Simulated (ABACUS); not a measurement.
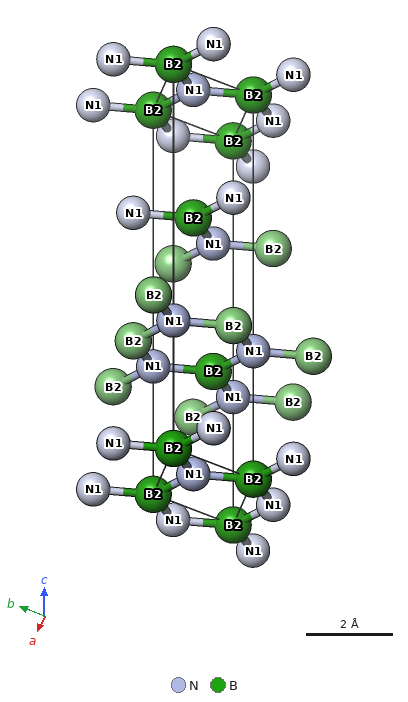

**Figure 1.** The input geometry (ball-and-stick view of the cell 3 times as large as that of the calculation, set on its symmetry axes, seen at an oblique angle; neighbours outside the cell are drawn fainter; atoms are numbered from 1 in the order of the input).

**BN: single-point calculation at one volume of an equation of state (part 1 of 2)**

- system: BN (R3m, 2 atoms in the cell)
- method: Kohn-Sham DFT of a periodic cell, HLE16, SG15 ONCV 1.2 PBE, no spin polarisation (ABACUS 3.10.1)

The structure derives from a Materials Project entry. It belongs to a series of runs on one base structure; here: volume scaled by 0.98.

### The input
```python
"""ABACUS run from a structure file: ASE reads it, the script writes STRU, KPT and INPUT."""
import re
import subprocess
from ase.io import read
from ase.units import Bohr

atoms = read("POSCAR")
atoms = atoms[(-atoms.numbers).argsort(kind="stable")]  # ABACUS lists atoms element by element
pseudo = {'N': 'N_ONCV_PBE-1.2.upf', 'B': 'B_ONCV_PBE-1.2.upf'}
orbital = {}
magmoms = None
kmesh = [10, 10, 10]
params = {
    'suffix': 'BN',
    'calculation': 'scf',
    'basis_type': 'pw',
    'pseudo_dir': './',
    'symmetry': 1,
    'dft_functional': 'GGA_XC_HLE16',
    'ecutwfc': 84,
    'pseudo_rcut': 10,
    'nspin': 1,
    'nbands': 8,
    'ks_solver': 'dav',
    'smearing_method': 'fd',
    'smearing_sigma': 0.00367493,
    'scf_thr': 1e-08,
    'scf_nmax': 100,
    'mixing_type': 'broyden',
    'mixing_beta': 0.7,
    'cal_force': 1,
    'cal_stress': 1,
    'kpar': 4,
}

symbols = atoms.get_chemical_symbols()
elements = list(dict.fromkeys(symbols))
lines = ["ATOMIC_SPECIES"] + [f"{e} {atoms.get_masses()[symbols.index(e)]:.4f} {pseudo[e]}" for e in elements]
if orbital:
    lines += ["", "NUMERICAL_ORBITAL"] + [orbital[e] for e in elements]
lines += ["", "LATTICE_CONSTANT", f"{1 / Bohr:.10f}", "", "LATTICE_VECTORS"]
lines += [" ".join(f"{x:.10f}" for x in v) for v in atoms.cell]
lines += ["", "ATOMIC_POSITIONS", "Direct"]
for e in elements:
    lines += ["", e, "0.0", str(symbols.count(e))]
    for i, p in enumerate(atoms.get_scaled_positions(wrap=False)):
        if symbols[i] == e:
            mag = "" if magmoms is None else " mag " + " ".join(str(x) for x in (magmoms[i] if isinstance(magmoms[i], list) else [magmoms[i]]))
            lines.append(" ".join(f"{x:.10f}" for x in p) + " 1 1 1" + mag)
open("STRU", "w").write("\n".join(lines) + "\n")
open("KPT", "w").write("K_POINTS\n0\nGamma\n%d %d %d 0 0 0\n" % tuple(kmesh))
open("INPUT", "w").write("INPUT_PARAMETERS\n" + "".join(f"{k:<20s}{v}\n" for k, v in params.items()))

done = subprocess.run(['mpirun', '-np', '4', 'abacus'])
if done.returncode:
    raise SystemExit(done.returncode)
log = open("OUT.BN/running_scf.log").read()
print("final energy (eV):", re.findall(r"FINAL_ETOT_IS (\S+)", log))
```

### File POSCAR
```
BN
1.0
    1.2427247397      0.7174874630      3.3502965776
   -1.2427247397      0.7174874630      3.3502965776
    0.0000000000     -1.4349749260      3.3502965776
N B
1 1
Direct
    0.6672382000      0.6672382000      0.6672382000
    0.0003288000      0.0003288000      0.0003288000
```

### File INPUT
```
INPUT_PARAMETERS
suffix              BN
calculation         scf
basis_type          pw
pseudo_dir          ./
symmetry            1
dft_functional      GGA_XC_HLE16
ecutwfc             84
pseudo_rcut         10
nspin               1
nbands              8
ks_solver           dav
smearing_method     fd
smearing_sigma      0.00367493
scf_thr             1e-08
scf_nmax            100
mixing_type         broyden
mixing_beta         0.7
cal_force           1
cal_stress          1
kpar                4
```

### File STRU
```
ATOMIC_SPECIES
N 14.0070 N_ONCV_PBE-1.2.upf
B 10.8100 B_ONCV_PBE-1.2.upf

LATTICE_CONSTANT
1.8897261258

LATTICE_VECTORS
1.2427247397 0.7174874630 3.3502965776
-1.2427247397 0.7174874630 3.3502965776
0.0000000000 -1.4349749260 3.3502965776

ATOMIC_POSITIONS
Direct

N
0.0
1
0.6672382000 0.6672382000 0.6672382000 1 1 1

B
0.0
1
0.0003288000 0.0003288000 0.0003288000 1 1 1
```

### File KPT
```
K_POINTS
0
Gamma
10 10 10 0 0 0
```

Hardware: 4 threads of AMD EPYC (Zen 5), 16 GiB of memory available, shared host.

Launch command:
```bash
OMP_NUM_THREADS=1 python run_abacus.py > log
```

### Output
```
ABACUS v3.10.1

               Atomic-orbital Based Ab-initio Computation at UStc

 ------------------------------------------------------------------------------------

 READING GENERAL INFORMATION
                           global_out_dir = OUT.BN/
                           global_in_card = INPUT
                               pseudo_dir = ./
                              orbital_dir =
                                    DSIZE = 4
                                    GSIZE = 1

 READING UNITCELL INFORMATION
                                    ntype = 2
                  lattice constant (Bohr) = 1.88973
              lattice constant (Angstrom) = 1

 READING ATOM TYPE 1
                               atom label = N
                      L=0, number of zeta = 1
                      L=1, number of zeta = 1
                      L=2, number of zeta = 1
             number of atom for this type = 1

 READING ATOM TYPE 2
                               atom label = B
                      L=0, number of zeta = 1
                      L=1, number of zeta = 1
                      L=2, number of zeta = 1
             number of atom for this type = 1

                        TOTAL ATOM NUMBER = 2
DIRECT COORDINATES
    atom                   x                   y                   z     mag                  vx                  vy                  vz
taud_N1            0.6672382000        0.6672382000        0.6672382000  0.0000        0.0000000000        0.0000000000        0.0000000000
taud_B1            0.0003288000        0.0003288000        0.0003288000  0.0000        0.0000000000        0.0000000000        0.0000000000

                          Volume (Bohr^3) = 120.954
                             Volume (A^3) = 17.9235

 Lattice vectors: (Cartesian coordinate: in unit of a_0)
             +1.24272           +0.717487             +3.3503
             -1.24272           +0.717487             +3.3503
                   +0            -1.43497             +3.3503
 Reciprocal vectors: (Cartesian coordinate: in unit of 2 pi/a_0)
            +0.402342           +0.232292          +0.0994937
            -0.402342           +0.232292          +0.0994937
                   +0           -0.464584          +0.0994937
 The esolver type has been set to : ksdft_pw

                PAO radial cut off (Bohr) = 10

 Read in pseudopotential file is N_ONCV_PBE-1.2.upf
                     pseudopotential type = NC
          exchange-correlation functional = PBE
                 nonlocal core correction = 0
                        valence electrons = 5
                                     lmax = 1
                           number of zeta = 0
                     number of projectors = 4
                           L of projector = 0
                           L of projector = 0
                           L of projector = 1
                           L of projector = 1
 XC functional updated to : GGA_XC_HLE16
          exchange-correlation functional = GGA_XC_HLE16
                PAO radial cut off (Bohr) = 10

 Read in pseudopotential file is B_ONCV_PBE-1.2.upf
                     pseudopotential type = NC
          exchange-correlation functional = PBE
                 nonlocal core correction = 0
                        valence electrons = 3
                                     lmax = 1
                           number of zeta = 0
                     number of projectors = 4
                           L of projector = 0
                           L of projector = 0
                           L of projector = 1
                           L of projector = 1
 XC functional updated to : GGA_XC_HLE16
          exchange-correlation functional = GGA_XC_HLE16
     initial pseudo atomic orbital number = 0

 SETUP THE ELECTRONS NUMBER
             electron number of element N = 5
       total electron number of element N = 5
             electron number of element B = 3
       total electron number of element B = 3
            AUTOSET number of electrons:  = 8
                           occupied bands = 4
                                   NBANDS = 8
                                   NLOCAL = 18

 SETUP THE PLANE WAVE BASIS
 energy cutoff for charge/potential (unit:Ry) = 336
            fft grid for charge/potential = [ 45, 45, 45 ]
                        fft grid division = [ 1, 1, 1 ]
        big fft grid for charge/potential = [ 45, 45, 45 ]
                                     nbxx = 91125
                                     nrxx = 91125

 SETUP PLANE WAVES FOR CHARGE/POTENTIAL
                    number of plane waves = 12601
                         number of sticks = 809

 PARALLEL PW FOR CHARGE/POTENTIAL
     PROC   COLUMNS(POT)             PW
        1            809          12601
 --------------- sum -------------------
        1            809          12601
                            number of |g| = 1026
                                  max |g| = 30.388
                                  min |g| = 0

----------- Double Check Mixing Parameters Begin ------------
mixing_type: broyden
mixing_beta: 0.7
mixing_gg0: 1
mixing_gg0_min: 0.1
mixing_ndim: 8
----------- Double Check Mixing Parameters End ------------

 LATTICE VECTORS: (CARTESIAN COORDINATE: IN UNIT OF A0)
             +1.24272           +0.717487             +3.3503
             -1.24272           +0.717487             +3.3503
                   +0            -1.43497             +3.3503
                       right hand lattice = 1
                                   NORM_A = 3.64467
                                   NORM_B = 3.64467
                                   NORM_C = 3.64467
                           ALPHA (DEGREE) = 39.872
                           BETA  (DEGREE) = 39.872
                           GAMMA (DEGREE) = 39.872

 The lattice vectors have been changed (STRU_SIMPLE.cif)

(for optimal symmetric configuration:)
                             BRAVAIS TYPE = 7
                     BRAVAIS LATTICE NAME = 07. Rhombohedral (Trigonal) cell
                                    ibrav = 7
                                    IBRAV = 7
                                  BRAVAIS = TRIGONAL (RHOMBOEDRIC) CELL
                       LATTICE CONSTANT A = 3.64467
                               COS(ALPHA) = 0.767479
Original cell was already a primitive cell.
                        ROTATION MATRICES = 12
              PURE POINT GROUP OPERATIONS = 6
                   SPACE GROUP OPERATIONS = 6
                                       C2 = 0
                                       C3 = 2
                                       C4 = 0
                                       C6 = 0
                                       S1 = 3
                                       S3 = 0
                                       S4 = 0
                                       S6 = 0
                              POINT GROUP = C_3v
                                       C2 = 0
                                       C3 = 2
                                       C4 = 0
                                       C6 = 0
                                       S1 = 3
                                       S3 = 0
                                       S4 = 0
                                       S6 = 0
               POINT GROUP IN SPACE GROUP = C_3v
```
